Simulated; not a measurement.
# Single-point calculation of Al2O3

Al2O3 (5 atoms in the cell), computed with DFT PBE, scalar-relativistic, plane waves, PAW, PAW set soft_1, no spin polarisation.

The structure derives from a Materials Project entry. Figures and captions count atoms from 1; the log counts them from 0 in places.

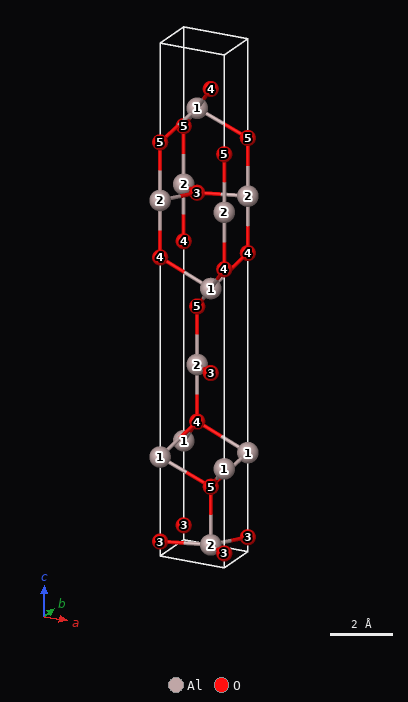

Fig. 1: The input geometry (ball-and-stick view of the cell 3 times as large as that of the calculation, set on its symmetry axes, seen slightly off an axis; atoms are numbered from 1 in the order of the input).

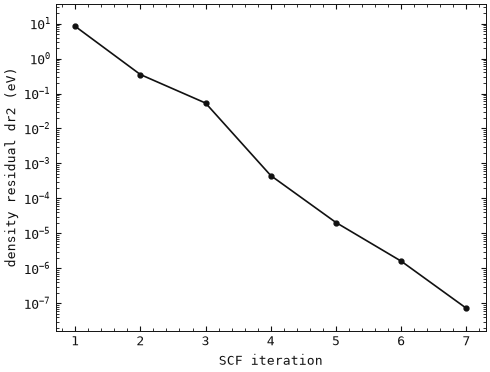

Fig. 2: Convergence of the self-consistent field: density residual dr2 against the SCF iteration. The residual falls at every step.

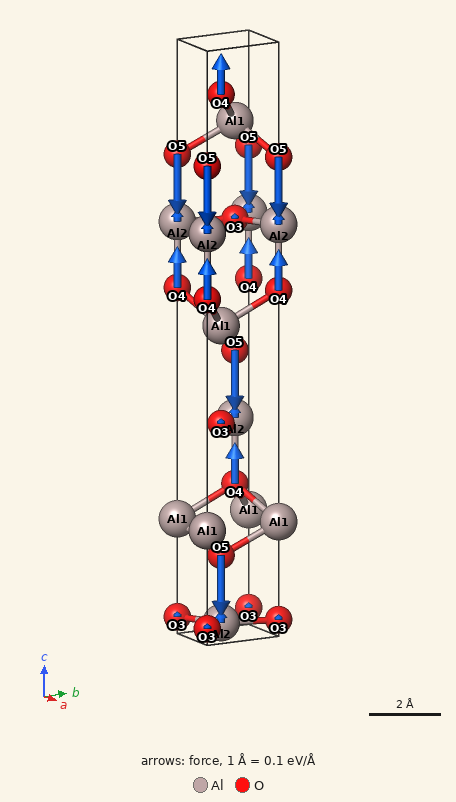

Fig. 3: Forces on the atoms as blue arrows (ball-and-stick view of the cell 3 times as large as that of the calculation, set on its symmetry axes, seen slightly off an axis; atoms are numbered from 1 in the order of the input); the smallest are left out. The largest act on O5 (0.18 eV/Å); O4 (0.12 eV/Å). The geometry is not a stationary point of this energy.

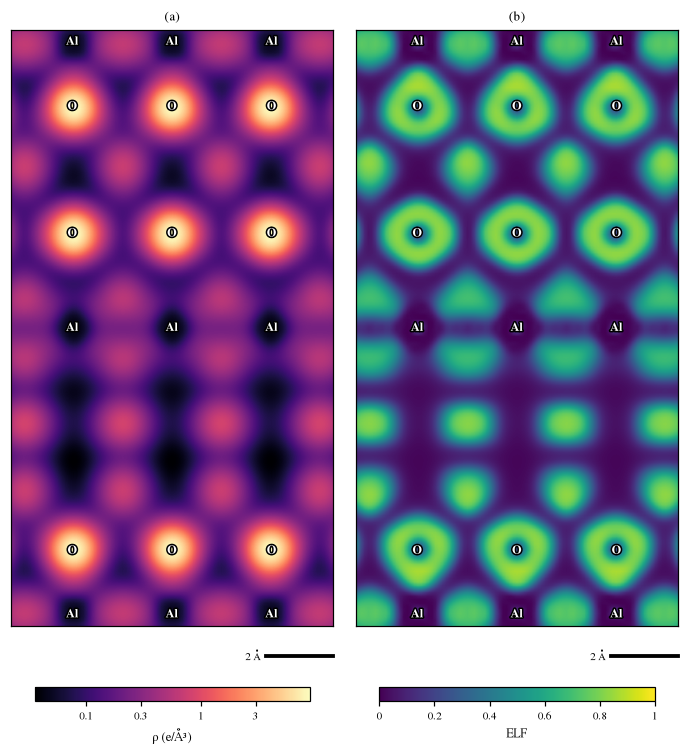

Fig. 4: (a) valence charge density (pseudo); (b) ELF on the (100) plane of the conventional cell. Al–O (1.89 Å): ρ at the midpoint is about 0.61 e/Å³; the ELF is about 0.80 at the midpoint. Al–O (1.93 Å): the density is about 0.56 e/Å³ at the midpoint; the ELF is about 0.80 at the midpoint. Away from the nuclei the density in this plane falls to 0.04 e/Å³ at its lowest. The fields are those of the smooth PAW valence density.

The input that produced these results follows, with the program's output.

## The input
```yaml
crystal:
  lattice:
    - [1.4818, 0.8555176289, 5.6795333333]
    - [-1.4818, 0.8555176289, 5.6795333333]
    - [0.0, -1.7110352578, 5.6795333333]
  atoms:
    - { symbol: Al, position: [0.807029466, 0.807029466, 0.807029466] }
    - { symbol: Al, position: [0.3067749884, 0.3067749884, 0.3067749884] }
    - { symbol: O, position: [0.97183284, 0.97183284, 0.97183284] }
    - { symbol: O, position: [0.4178835505, 0.4178835505, 0.4178835505] }
    - { symbol: O, position: [0.1934781351, 0.1934781351, 0.1934781351] }
basis:
  ecutwfc: 520.0
kpoints:
  mp_grid: { grid: [9, 9, 9] }
hamiltonian:
  xc: pbe
  pseudopotentials: { kind: paw, paw: { folder: soft_1 } }
scf:
  occupations: { method: gaussian, width: 0.05 }
output:
  forces: true
  stress: true
  eigenvalues: true
  write_density: true
  write_potential: true
  elf: true
  volumetric_format: npy
```

Launch command:
```bash
dft run input.yaml --threads 1 --pin off --max-ram 2048MiB --backend cpu --events-out ev --progress --plain --runs-dir out
```

## What the program printed
```
basis.fft_grid_basis auto: the FFT boxes are laid along the combinations [[1, -1, 0], [0, 1, 0], [0, -1, 1]] of the cell's own vectors, 2.964, 5.932 and 2.964 Å long. The dense box has 24×45×24 points. Along the cell's own vectors, as sized, it would have 45×45×45, 3.52 times as many. Of the 6 symmetry operations that the crystal satisfies within crystal.symmetry.tolerance (time reversal apart; of a slab, those that keep its plane) the dense box along the cell's own vectors carries 6, and the one as laid loses 4 of those. basis.fft_grid_basis: typed keeps the cell's own vectors: state it where this run's energies or levels are differenced outside the engine with another run's, or held beside a run that keeps those vectors. Those combinations have planes normal to reciprocal vector 3, as the cell's own vectors have. Each planar average written beside output.write_density, output.write_potential has a row for each plane of the box: 24. The volumetric files lie along those combinations, not along the cell's own vectors: a cube or XSF file states them, and fields.json those of NumPy files.
Engine: dft, x86_64-unknown-linux-gnu
Pseudopotentials: kind: paw
Pseudopotential: Al, paw, valence charge 3, recommended cutoff 420 eV (normal), [file]
Pseudopotential: O, paw, valence charge 6, recommended cutoff 420 eV (normal), [file]
Functional definition: PBE
  parameter kappa = 0.804
  parameter beta = 0.06672455060314922
  exchange = pbe_x(kappa = kappa, mu = beta*pi^2/3)
  correlation = pbe_c(beta = beta)
Crystal: 5 atoms, lattice volume = 43.200 Å³
Basis set: ecut = 520 eV, 1173 PW (Γ), FFT grids on a1−a2, a2, −a2+a3, exchange–correlation on 48×90×48 points (8 copies of the dense FFT grid, shifted against one another)
Bands: 17, of which v1, the nominal top of the filled ones, is band 12 counted from 1 (11 counted from 0)
Symmetry: 6 space group operations
Space group: R3m (ITA 160), of the structure as read, at distance tolerance 3.5e-5 Å
k-points: 85 of 729 (time reversal used)
Non-local potential: Al, projectors of the file, l = 0: 2, l = 1: 2, l = 2: 1
Non-local potential: O, projectors of the file, l = 0: 2, l = 1: 2, l = 2: 1
PAW form: soft (Blöchl's): semilocal exchange-correlation on the pseudo side does not see the compensation charge
PAW one-centre angular grid: Al, 110 points (default); XC on 64 Gauss nodes
PAW one-centre angular grid: O, 110 points (default); XC on 64 Gauss nodes
Initial density: superposition of atomic densities (chi_scale 0.1, normalization cell, long waves kept (reshape's long-wave potential 0.01 eV rms))
Initial wavefunctions: pseudopotential atomic-orbital guess
Functional: x = pbe(κ = 0.804, μ = 0.2195149727645171), c = pbe(β = 0.06672455060314922)
SCF iter   1: F=—  HF=-2786.568131 eV  |F-HF|=—  |Δ(HF+E_count)|=         —  Δρ=1.44e-1  dr2=8.37e0  ethr=3.10e-3  ⟨swp⟩=6.0  Hψ=8097  notcnv=0
preconditioner: auto → none  [insulator: Δε(μ)=6.177 eV  Ē_g=18.343 eV  σ=0.050 eV  W_gap=1.00  n_scr=4 (ndim 8)  ℏωp=27.7 eV  f_vac=0.000  D(μ)=0.00/eV (n_scr^D=0)  ε∞_Penn≈3.3]
SCF iter   2: F=—  HF=-2784.245004 eV  |F-HF|=—  |Δ(HF+E_count)|=    2.32e0  Δρ=3.61e-2  dr2=3.49e-1  ethr=3.10e-3  ⟨swp⟩=3.0  Hψ=3724  notcnv=0  defer=85
SCF iter   3: F=—  HF=-2784.201876 eV  |F-HF|=—  |Δ(HF+E_count)|=   4.31e-2  Δρ=1.46e-2  dr2=5.33e-2  ethr=1.45e-3  ⟨swp⟩=2.0  Hψ=1702  notcnv=0  defer=85
SCF iter   4: F=—  HF=-2784.204286 eV  |F-HF|=—  |Δ(HF+E_count)|=   2.41e-3  Δρ=1.27e-3  dr2=4.49e-4  ethr=2.22e-4  ⟨swp⟩=3.0  Hψ=2713  notcnv=0  defer=85
SCF iter   5: F=—  HF=-2784.204260 eV  |F-HF|=—  |Δ(HF+E_count)|=   2.68e-5  Δρ=3.56e-4  dr2=2.04e-5  ethr=1.87e-6  ⟨swp⟩=2.0  Hψ=2124  notcnv=0  defer=85
SCF iter   6: F=—  HF=-2784.204339 eV  |F-HF|=—  |Δ(HF+E_count)|=   7.98e-5  Δρ=7.37e-5  dr2=1.60e-6  ethr=8.52e-8  ⟨swp⟩=2.0  Hψ=2191  notcnv=0  defer=85
SCF iter   7: F=-2784.204339 eV  HF=-2784.204339 eV  |F-HF|=3.99e-8  |Δ(HF+E_count)|=   2.99e-7  Δρ=1.62e-5  dr2=7.17e-8  ethr=4.17e-10  ⟨swp⟩=11.3  Hψ=11228  notcnv=0
SCF 1 converged in 7 iterations: F = -2784.204339 eV  dr2 = 7.17e-8
  greatest PAW one-centre occupation: 0.866 electrons in one spin orbital (limit 2), on the O atom at site 2 (counted from 0), in its partial waves of l = 0
SCF converged after 7 iterations
Free energy (F): -2784.204339 eV
Harris-Foulkes:  -2784.204339 eV  (|F-HF|=3.99e-8)
Internal energy: -2784.204339 eV  (E = F + TS)
E sigma→0 (E₀):  -2784.204339 eV
Fermi energy:    10.686409 eV
--- Per-component energies (eV) ---
  E_band       = 28.738970
  E_kinetic    = 573.411004
  E_local      = -1006.515904  (includes V_loc(G=0)·N_el)
  E_nonlocal   = 177.518368
  E_hartree    = 383.125678
  E_xc         = -296.534884
  E_vxc        = -340.988223  (∫ρ·V_xc dr)
  E_paw        = -1430.254450  (= ΣΔE_a)
  E_vpaw       = -140.930065  (= ΣTr[D̂ρ^β])
  E_aug_tail   = 0.000694  (compensation charges beyond the density's cutoff)
  E_ewald      = -1184.954845
  E_smearing   = -0.000000  (= −TS)
  E_closure    = 0.000000  (closes the sum)
  Σ components = -2784.204339   (vs F -2784.204339, Δ=0.00e0)
--- Forces (eV/Å), atoms counted from 1 ---
  atom   1  Al    -0.00000000     0.00000000    -0.00825929
  atom   2  Al     0.00000000    -0.00000000    -0.03527790
  atom   3  O     -0.00000000     0.00000000    -0.01547383
  atom   4  O      0.00000000     0.00000000    -0.11953506
  atom   5  O      0.00000000    -0.00000000     0.17856963
  max |Σ_I F_I| component: 2.36e-5 eV/Å
--- Stress (GPa, compression-positive) ---
       18.966401       0.000000       0.000000
        0.000000      18.966401      -0.000000
        0.000000      -0.000000      16.855265
  P = ⅓ Tr σ = 18.2627 GPa (182.627 kbar)
--- Band table (eV; the first three rows and the last of 85) ---
  k-point 0: bands = ["-11.7630", "-9.9246", "-8.7500", "3.1714", "3.7428", "4.3667", "4.3667", "6.3152", "6.3152", "7.2752", "7.2752", "8.3580", "13.0148", "16.3315", "16.5716", "21.2313", "21.2313"]
  k-point 1: bands = ["-11.6278", "-9.8523", "-8.6941", "2.8416", "3.6260", "4.2882", "4.3721", "6.0990", "6.1663", "6.8284", "7.2821", "8.1820", "13.6847", "16.7077", "16.8882", "20.7903", "21.4445"]
  k-point 2: bands = ["-11.2556", "-9.6552", "-8.5734", "2.1089", "3.2050", "4.0994", "4.2097", "5.4046", "5.8384", "6.4928", "7.2600", "7.7722", "14.8782", "16.9743", "17.8251", "20.0702", "20.9305"]
  k-point 84: bands = ["-11.3563", "-10.5130", "-8.2420", "2.2178", "3.8104", "4.2636", "5.4570", "5.7557", "6.2777", "6.8553", "7.1909", "7.5495", "14.6501", "15.6454", "16.8200", "20.8160", "21.5198"]
```

## Summary

```tsv
quantity	value
outcome	converged
space group (tolerance 0.01 Å)	R3m (160)
electrons treated	24
free energy	−2784.2043 eV
Fermi energy	10.686 eV
gap on the k-point mesh	4.66 eV
pressure	18.26 GPa
largest force (length of the vector)	0.179 eV/Å
hardware	1 thread of Intel Xeon @ 2.50GHz (Skylake/Cascade Lake), 64 GiB of memory available, shared host
wall time	11 s
peak memory	0.41 GiB
```

The cell is under a pressure of 18.3 GPa at this level, so it is not at its equilibrium volume.
